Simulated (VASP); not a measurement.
## Zr2Ni: the relaxed cell at several levels

Aim: relax Zr2Ni at several levels and hold each cell against experiment. The levels: PBEsol, LDA, PBE, r2SCAN and PBEsol + D3(BJ). The start is a cell from a database of measured crystal structures.

Program: VASP 6.6.1. Level of theory: PBEsol, spin-polarised from a ferromagnetic start; plane waves and PAW (Zr_sv, Ni), in the first sound run; inputs show where later runs differ. Results are calculated unless marked as measured.

## Step 1: Starting point

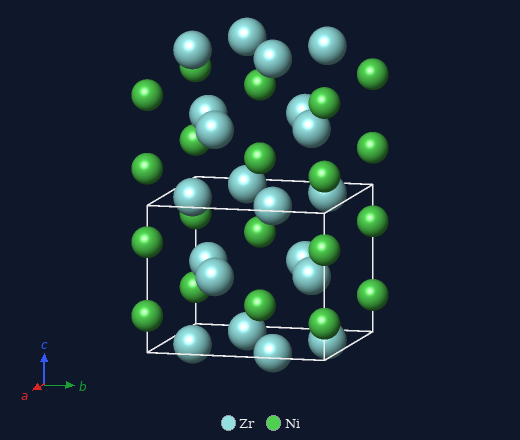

The cell as given, slightly off an axis (zirconium light teal, nickel green). 1×1×2 cells are drawn. This picture shows the conventional cell, with its axes. Some periodic images of atoms are drawn too.

Structure file:

```cif
data_structure
_symmetry_space_group_name_H-M 'P 1'
_symmetry_Int_Tables_number 1
_cell_length_a 5.2892
_cell_length_b 5.2892
_cell_length_c 5.2892
_cell_angle_alpha 104.346
_cell_angle_beta 104.346
_cell_angle_gamma 120.295
_cell_volume 110.81
loop_
_atom_site_label
_atom_site_type_symbol
_atom_site_fract_x
_atom_site_fract_y
_atom_site_fract_z
_atom_site_occupancy
Zr1 Zr 0.66410 0.16410 0.82820 1
Zr2 Zr 0.16410 0.33590 0.50000 1
Zr3 Zr 0.33590 0.83590 0.17180 1
Zr4 Zr 0.83590 0.66410 0.50000 1
Ni5 Ni 0.25000 0.25000 0.00000 1
Ni6 Ni 0.75000 0.75000 0.00000 1
```

## Step 2: Relaxation with PBEsol

Properties are meant for the cell that this level of theory prefers, so cell and atoms are relaxed first (ISIF = 3) until forces and stress are small; EDIFFG sets the threshold. PBEsol restores the gradient expansion of exchange and is tuned for the cells of solids.

Input file INCAR:

```
SYSTEM = Zr2Ni
PREC = Accurate
ENCUT = 520
EDIFF = 1E-06
NELM = 100
ISMEAR = -1
SIGMA = 0.05
LREAL = .FALSE.
ALGO = Normal
GGA = PS
NBANDS = 47
ISPIN = 2
MAGMOM = 0 0 0 0 1 1
LASPH = .TRUE.
LMAXMIX = 4
LORBIT = 11
LWAVE = .FALSE.
LCHARG = .FALSE.
KPAR = 2
IBRION = 2
NSW = 60
ISIF = 3
EDIFFG = -0.01
```

Input file POSCAR:

```
Zr2Ni
1.0
   -3.2437500000      3.2437500000      2.6328000000
    3.2437500000     -3.2437500000      2.6328000000
    3.2437500000      3.2437500000     -2.6328000000
Zr Ni
4 2
Direct
    0.6641000000      0.1641000000      0.8282000000
    0.1641000000      0.3359000000      0.5000000000
    0.3359000000      0.8359000000      0.1718000000
    0.8359000000      0.6641000000      0.5000000000
    0.2500000000      0.2500000000      0.0000000000
    0.7500000000      0.7500000000      0.0000000000
```

Input file KPOINTS:

```
Automatic mesh
0
Gamma
7 7 7
0 0 0
```

The projector-augmented-wave data sets are Zr_sv and Ni (PBE family, release 64).

The run is started by

```console
mpirun -np 2 vasp_std
```

Log:

```text
[banner, memory and clock lines left out]
running    2 mpi-ranks, on    1 nodes
 distrk:  each k-point on    1 cores,    2 groups
 distr:  one band on    1 cores,    1 groups

 POSCAR found type information on POSCAR ZrNi
 POSCAR found :  2 types and       6 ions
|                                                                             |
|               ----> ADVICE to this user running VASP <----                  |
|                                                                             |
|     You enforced a specific xc type in the INCAR file but a different       |
|     [... a line on the potential file left out ...]
|     I HOPE YOU KNOW WHAT YOU ARE DOING!                                     |
|                                                                             |

 LDA part: xc-table for (Slater+PW92), standard interpolation
 POSCAR, INCAR and KPOINTS ok, starting setup
 FFT: planning ... GRIDC
 FFT: planning ... GRID_SOFT
 FFT: planning ... GRID
 WAVECAR not read
 entering main loop
       N       E                     dE             d eps       ncg     rms          rms(c)
DAV:   1     0.830105835396E+03    0.83011E+03   -0.31977E+04  7520   0.161E+03
DAV:   2     0.352714463522E+02   -0.79483E+03   -0.76638E+03  8067   0.468E+02
DAV:   3    -0.462394041202E+02   -0.81511E+02   -0.76465E+02 10536   0.145E+02
DAV:   4    -0.550905821141E+02   -0.88512E+01   -0.87038E+01 11636   0.392E+01
DAV:   5    -0.555644912648E+02   -0.47391E+00   -0.47358E+00 11863   0.842E+00    0.350E+01
DAV:   6    -0.742200467950E+02   -0.18656E+02   -0.14351E+02  8445   0.139E+02    0.462E+01
DAV:   7    -0.520162182590E+02    0.22204E+02   -0.47045E+01 10621   0.496E+01    0.124E+01
DAV:   8    -0.514816811118E+02    0.53454E+00   -0.11296E+01 10782   0.319E+01    0.134E+01
DAV:   9    -0.507329008014E+02    0.74878E+00   -0.64738E+00 10930   0.237E+01    0.469E+00
DAV:  10    -0.506905879648E+02    0.42313E-01   -0.44685E-01 10752   0.386E+00    0.307E+00
DAV:  11    -0.506420857517E+02    0.48502E-01   -0.70187E-02 11505   0.252E+00    0.129E+00
DAV:  12    -0.506356585867E+02    0.64272E-02   -0.23192E-02 11211   0.115E+00    0.372E-01
DAV:  13    -0.506354350930E+02    0.22349E-03   -0.28910E-03 11439   0.318E-01    0.156E-01
DAV:  14    -0.506354099114E+02    0.25182E-04   -0.26881E-04 11112   0.137E-01    0.417E-02
DAV:  15    -0.506354044887E+02    0.54227E-05   -0.61112E-05  9838   0.356E-02    0.277E-02
DAV:  16    -0.506354027254E+02    0.17633E-05   -0.57241E-06  8049   0.173E-02    0.202E-02
DAV:  17    -0.506354001436E+02    0.25818E-05   -0.79629E-06  7752   0.291E-02    0.358E-03
DAV:  18    -0.506354001378E+02    0.57307E-08   -0.62517E-07  5146   0.598E-03
   1 F= -.50635400E+02 E0= -.50606632E+02  d E =-.506354E+02  mag=     0.0000
 curvature:   0.00 expect dE= 0.000E+00 dE for cont linesearch  0.000E+00
 trial: gam= 0.00000 g(F)=  0.421E-04 g(S)=  0.283E+00 ort = 0.000E+00 (trialstep = 0.100E+01)
 search vector abs. value=  0.283E+00
 bond charge predicted
       N       E                     dE             d eps       ncg     rms          rms(c)
DAV:   1    -0.579845903669E+02   -0.73492E+01   -0.12589E+02  8805   0.892E+01    0.362E+01
DAV:   2    -0.872532048024E+02   -0.29269E+02   -0.21324E+02  8678   0.188E+02    0.623E+01
DAV:   3    -0.550297235062E+02    0.32223E+02   -0.68781E+01 10352   0.570E+01    0.164E+01
DAV:   4    -0.504319009617E+02    0.45978E+01   -0.13313E+01 11571   0.345E+01    0.595E+00
DAV:   5    -0.505906697196E+02   -0.15877E+00   -0.39300E+00 11270   0.108E+01    0.534E+00
DAV:   6    -0.506037271836E+02   -0.13057E-01   -0.29354E-01 11098   0.383E+00    0.259E+00
DAV:   7    -0.506218499296E+02   -0.18123E-01   -0.22195E-01 12618   0.298E+00    0.373E-01
DAV:   8    -0.506238052447E+02   -0.19553E-02   -0.26543E-02 10340   0.701E-01    0.299E-01
DAV:   9    -0.506243293321E+02   -0.52409E-03   -0.15897E-03 10841   0.284E-01    0.140E-01
DAV:  10    -0.506243601846E+02   -0.30853E-04   -0.21825E-04 11435   0.141E-01    0.564E-02
DAV:  11    -0.506243682104E+02   -0.80258E-05   -0.33310E-05 10919   0.277E-02    0.300E-02
DAV:  12    -0.506243742848E+02   -0.60744E-05   -0.81561E-06  9634   0.199E-02    0.109E-02
DAV:  13    -0.506243732916E+02    0.99323E-06   -0.20022E-06  5880   0.169E-02
   2 F= -.50624373E+02 E0= -.50597568E+02  d E =0.110268E-01  mag=     0.0000
[...]
3 F= -.50706275E+02 E0= -.50678525E+02  d E =-.708745E-01  mag=    -0.0000
[...]
4 F= -.50706221E+02 E0= -.50678453E+02  d E =-.708210E-01  mag=     0.0000
[...]
5 F= -.50708139E+02 E0= -.50680134E+02  d E =-.191802E-02  mag=     0.0000
[...]
6 F= -.50710103E+02 E0= -.50681913E+02  d E =-.388195E-02  mag=     0.0000
[...]
7 F= -.50710331E+02 E0= -.50682147E+02  d E =-.410966E-02  mag=     0.0000
[...]
8 F= -.50710319E+02 E0= -.50682126E+02  d E =0.121931E-04  mag=     0.0000
 trial-energy change:    0.000012  1 .order    0.000029   -0.000208    0.000266
 step:   0.6711(harm=  0.5977)  dis= 0.00026  next Energy=   -50.710384 (dE=-0.532E-04)
 bond charge predicted
       N       E                     dE             d eps       ncg     rms          rms(c)
DAV:   1    -0.507117600807E+02   -0.14422E-02   -0.27838E-02  8644   0.136E+00    0.430E-01
DAV:   2    -0.507203282693E+02   -0.85682E-02   -0.40983E-02  9736   0.221E+00    0.106E+00
DAV:   3    -0.507104577856E+02    0.98705E-02   -0.25954E-02 10186   0.179E+00    0.120E-01
DAV:   4    -0.507104012150E+02    0.56571E-04   -0.17446E-03  9637   0.203E-01    0.928E-02
DAV:   5    -0.507103857619E+02    0.15453E-04   -0.12698E-04 10042   0.808E-02    0.307E-02
DAV:   6    -0.507103876924E+02   -0.19305E-05   -0.23650E-05 11947   0.215E-02    0.675E-03
DAV:   7    -0.507103877766E+02   -0.84237E-07   -0.41850E-06  7984   0.880E-03
   9 F= -.50710388E+02 E0= -.50682200E+02  d E =-.569393E-04  mag=     0.0000
 curvature:  -0.30 expect dE=-0.195E-04 dE for cont linesearch -0.636E-05
 trial: gam= 0.00000 g(F)=  0.127E-04 g(S)=  0.527E-04 ort =-0.573E-04 (trialstep = 0.122E+01)
 search vector abs. value=  0.653E-04
 reached required accuracy - stopping structural energy minimisation
```

Elapsed: 12 min, on 2 MPI ranks of Intel Xeon 6975P-C (Granite Rapids), shared host; peak memory 0.96 GiB.

Lines that name or quote the potential files are left out of all logs, and their timing lines are given in words.

From OUTCAR (step 2):

```text
ion  position               nearest neighbor table
   1  0.664  0.164  0.828-   5 2.76   6 2.76   5 2.76   6 2.76   3 3.01   3 3.07   3 3.07   2 3.39
                             4 3.39   4 3.39   2 3.39   2 3.43   4 3.43   4 3.43   2 3.43
   2  0.164  0.336  0.500-   6 2.76   5 2.76   5 2.76   6 2.76   4 3.01   4 3.07   4 3.07   1 3.39
                             3 3.39   1 3.39   3 3.39   1 3.43   3 3.43   3 3.43   1 3.43
   3  0.336  0.836  0.172-   5 2.76   6 2.76   5 2.76   6 2.76   1 3.01   1 3.07   1 3.07   4 3.39
                             2 3.39   2 3.39   4 3.39   4 3.43   2 3.43   4 3.43   2 3.43
   4  0.836  0.664  0.500-   5 2.76   6 2.76   6 2.76   5 2.76   2 3.01   2 3.07   2 3.07   1 3.39
                             3 3.39   1 3.39   3 3.39   1 3.43   3 3.43   1 3.43   3 3.43
   5  0.250  0.250  0.000-   6 2.63   6 2.63   1 2.76   3 2.76   3 2.76   4 2.76   2 2.76   4 2.76
                             1 2.76   2 2.76
   6  0.750  0.750  0.000-   5 2.63   5 2.63   1 2.76   3 2.76   4 2.76   3 2.76   4 2.76   1 2.76
                             2 2.76   2 2.76

  LATTYP: Found a body centered tetragonal cell.
 ALAT       =     6.4875000000
 C/A-ratio  =     0.8116531792

 Subroutine GETGRP returns: Found 16 space group operations
 (whereof  8 operations were pure point group operations)

The static configuration has the point symmetry C_4h.
 The point group associated with its full space group is D_4h.

 Found     40 irreducible k-points:

   k-points           NKPTS =     40   k-points in BZ     NKDIM =     40   number of bands    NBANDS=     47

   dimension x,y,z NGX =    40 NGY =   40 NGZ =   40
   dimension x,y,z NGXF=    80 NGYF=   80 NGZF=   80

   ENCUT  =  520.0 eV  38.22 Ry    6.18 a.u.   9.83  9.83  9.83*2*pi/ulx,y,z

   NELECT =      68.0000    total number of electrons

 k-points in reciprocal lattice and weights: Automatic mesh
   0.00000000  0.00000000  0.00000000       0.003
   0.14285714  0.00000000 -0.00000000       0.023
   0.28571429  0.00000000 -0.00000000       0.023
   0.42857143  0.00000000 -0.00000000       0.023
   0.14285714  0.14285714 -0.00000000       0.023
   0.28571429  0.14285714 -0.00000000       0.047
   0.42857143  0.14285714  0.00000000       0.047
  -0.42857143  0.14285714  0.00000000       0.047
  -0.28571429  0.14285714  0.00000000       0.047
[...]
-0.42857143  0.42857143  0.42857143       0.012
  -0.42857143 -0.42857143  0.42857143       0.006

 average (electrostatic) potential at core
       1 -73.2203       2 -73.2203       3 -73.2203       4 -73.2203       5 -81.6302
       6 -81.6302

 E-fermi :   9.6556

 spin component 1
 k-point     1 :       0.0000    0.0000    0.0000
  band No.  band energies     occupation
    ...
     29       8.6967      1.00000
     30       8.6967      1.00000
     31       8.7937      1.00000
     32       9.4685      0.97683
     33       9.4685      0.97683
     34       9.6710      0.42355
     35       9.7581      0.11389
     36      10.0457      0.00041
     37      10.0457      0.00041
     38      10.3187      0.00000
    ...

 k-point     2 :       0.1429    0.0000   -0.0000
  band No.  band energies     occupation
    ...
     30       8.7559      1.00000
     31       8.8269      1.00000
     32       8.9678      1.00000
     33       9.2168      0.99985
     34       9.2417      0.99975
     35       9.9523      0.00264
     36      10.2087      0.00002
     37      10.2558      0.00001
     38      10.8242      0.00000
     39      11.3107      0.00000
    ...

 k-point     3 :       0.2857    0.0000   -0.0000
  band No.  band energies     occupation
    ...
     30       8.3686      1.00000
     31       8.8901      1.00000
     32       8.9535      1.00000
     33       9.0288      1.00000
     34       9.5270      0.92892
     35      10.1317      0.00007
     36      10.1699      0.00003
     37      10.4172      0.00000
     38      10.7736      0.00000
     39      11.1008      0.00000
    ...

 k-point     4 :       0.4286    0.0000   -0.0000
  band No.  band energies     occupation
    ...
     29       7.9036      1.00000
     30       8.1477      1.00000
     31       8.9545      1.00000
     32       9.0688      0.99999
     33       9.2235      0.99982
     34       9.7020      0.28327
     35      10.0728      0.00024
     36      10.3729      0.00000
     37      10.4439      0.00000
     38      10.4932      0.00000
    ...

 k-point     5 :       0.1429    0.1429   -0.0000
  band No.  band energies     occupation
    ...
     30       8.4628      1.00000
     31       8.6919      1.00000
     32       8.7902      1.00000
     33       9.0526      0.99999
     34       9.3101      0.99900
     35      10.1690      0.00003
     36      10.4338      0.00000
     37      10.4830      0.00000
     38      10.8806      0.00000
     39      11.2014      0.00000
    ...

 k-point     6 :       0.2857    0.1429   -0.0000
  band No.  band energies     occupation
    ...
     30       8.3027      1.00000
     31       8.6176      1.00000
     32       9.0331      1.00000
     33       9.2661      0.99959
     34       9.6383      0.58552
     35      10.0355      0.00050
     36      10.2851      0.00000
     37      10.4028      0.00000
     38      10.7503      0.00000
     39      11.0174      0.00000
    ...

  Total        0.0395377      0.0395377      0.0585063      0.0000000      0.0000000      0.0000000
  in kB        0.5966145      0.5966145      0.8828466      0.0000000      0.0000000      0.0000000
  external PRESSURE =       0.6920252 kB  Pullay stress =       0.0000000 kB

  energy-cutoff  :      520.00
  volume of cell :      106.18
      direct lattice vectors                 reciprocal lattice vectors
    -3.214448436  3.214448436  2.568946386     0.000000000  0.155547681  0.194632322
     3.214448436 -3.214448436  2.568946386     0.155547681  0.000000000  0.194632322
     3.214448436  3.214448436 -2.568946386     0.155547681  0.155547681  0.000000000

 POSITION                                       TOTAL-FORCE (eV/Angst)
 -----------------------------------------------------------------------------------
      1.04806      4.26251     -0.00000        -0.005731     -0.005731     -0.000000
      2.16639      1.04806      0.00000         0.005731     -0.005731      0.000000
      2.16639     -1.04806      2.56895         0.005731      0.005731      0.000000
      1.04806      2.16639      2.56895        -0.005731      0.005731     -0.000000
      0.00000      0.00000      1.28447         0.000000      0.000000     -0.000000
      0.00000      0.00000      3.85342         0.000000      0.000000     -0.000000
 -----------------------------------------------------------------------------------
    total drift:                               -0.000000     -0.000000     -0.000000

  FREE ENERGIE OF THE ION-ELECTRON SYSTEM (eV)
  ---------------------------------------------------
  free  energy   TOTEN  =       -50.7103877766 eV

  energy  without entropy=      -50.6540119744  energy(sigma->0) =      -50.68219988

 reached required accuracy - stopping structural energy minimisation

 total charge
# of ion       s       p       d       tot
------------------------------------------
    1        2.233   5.965   1.692   9.890
    2        2.233   5.965   1.692   9.890
    3        2.233   5.965   1.692   9.890
    4        2.233   5.965   1.692   9.890
    5        0.601   0.481   8.337   9.418
    6        0.601   0.481   8.337   9.418
--------------------------------------------------
tot         10.136  24.821  23.442  58.398

 magnetization (x)
# of ion       s       p       d       tot
------------------------------------------
    1        0.000  -0.000  -0.000   0.000
    2        0.000  -0.000  -0.000   0.000
    3        0.000  -0.000  -0.000   0.000
    4        0.000  -0.000  -0.000   0.000
    5        0.000   0.000   0.000   0.000
    6        0.000   0.000   0.000   0.000
--------------------------------------------------
tot          0.000   0.000  -0.000   0.000

[... 1 further part left out ...]
```

CONTCAR:

```
Zr2Ni
   1.00000000000000
    -3.2144484360403598    3.2144484360403598    2.5689463858684314
     3.2144484360403598   -3.2144484360403598    2.5689463858684314
     3.2144484360403598    3.2144484360403598   -2.5689463858684314
  Zr              Ni
     4     2
Direct
     0.6630232534039628    0.1630232534039629    0.8260465068079329
     0.1630232534039629    0.3369767465960371    0.5000000000000000
     0.3369767465960371    0.8369767465960372    0.1739534931920671
     0.8369767465960372    0.6630232534039628    0.5000000000000000
     0.2500000000000000    0.2500000000000000    0.0000000000000000
     0.7500000000000000    0.7500000000000000    0.0000000000000000
```

The moments of the start collapse, so the state is non-magnetic; other starts or orders were not tried. The PAW data sets were made with PBE, which is usual practice but a small mismatch for other functionals. The run keeps the 16 symmetry operations of its start, so it cannot find a distortion of lower symmetry.

The steps of the relaxation:

```csv
step,energy less that of the first step (eV),largest force (eV/Å),pressure (GPa),volume (Å³)
1,0.0000,0.0148,-4.95,110.81
2,0.0110,0.1647,6.10,101.90
3,-0.0709,0.0641,0.03,106.41
4,-0.0708,0.0621,-0.11,106.49
5,-0.0727,0.0472,-0.12,106.44
6,-0.0747,0.0213,-0.09,106.34
7,-0.0749,0.0100,-0.11,106.30
8,-0.0749,0.0056,0.18,106.05
9,-0.0750,0.0081,0.07,106.18
```

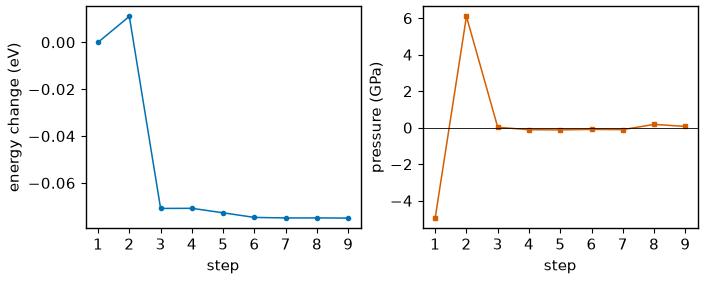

Energy and pressure along the relaxation.

```csv
"conventional cell, symmetrised",before,after,change
a (Å),6.487,6.429,-0.9 %
b (Å),6.487,6.429,-0.9 %
c (Å),5.266,5.138,-2.4 %
volume (Å³/atom),18.47,17.70,-4.2 %
```

Final coordinates:

```
Zr Ni
1.0
    -3.21445    3.21445    2.56895
     3.21445   -3.21445    2.56895
     3.21445    3.21445   -2.56895
Zr Ni
4 2
Cartesian
  1.0481 4.2625 0.0000
  2.1664 1.0481 0.0000
  2.1664 -1.0481 2.5689
  1.0481 2.1664 2.5689
  0.0000 0.0000 1.2845
  0.0000 0.0000 3.8534
```

This step gave:

- electrons: 68
- bands: 47
- irreducible k-points: 40
- symmetry operations: 16
- free energy (TOTEN): -50.7104 eV
- energy at zero smearing: -50.6822 eV
- Fermi energy: 9.656 eV
- pressure: 0.06920 GPa
- metallic: yes
- SCF cycles over all ionic steps: 86

The spin moment in the PAW sphere vanishes on all atoms.

It ends with a largest force of 0.008 eV/Å and a pressure of 0.07 GPa. The volume lies -4.2 % from that of the database's start, which holds the thermal and zero-point expansion of its experiment. The conventional cell has a = 6.429 and c = 5.138 Å.

(Continued in part 2 of 3.)

[Lines on the potential files, build, host, timing and source positions are cut from VASP's logs without a mark.]

[Logs are printed without paths, hosts, clocks, repeated set-up lines and the standing remarks that a program may print on its own settings, such as how far it seeks lower states.]

[Hosts, paths, dates, database ids (printed as entryN), source tags and the programs' standing remarks are cut or masked in the printed files.]

[A measured line is paired with the nearest computed mode of its activity, which favours agreement.]

[In band tables of VASP the shares of atoms and orbitals are scaled to a sum of 1 inside the atoms' spheres.]
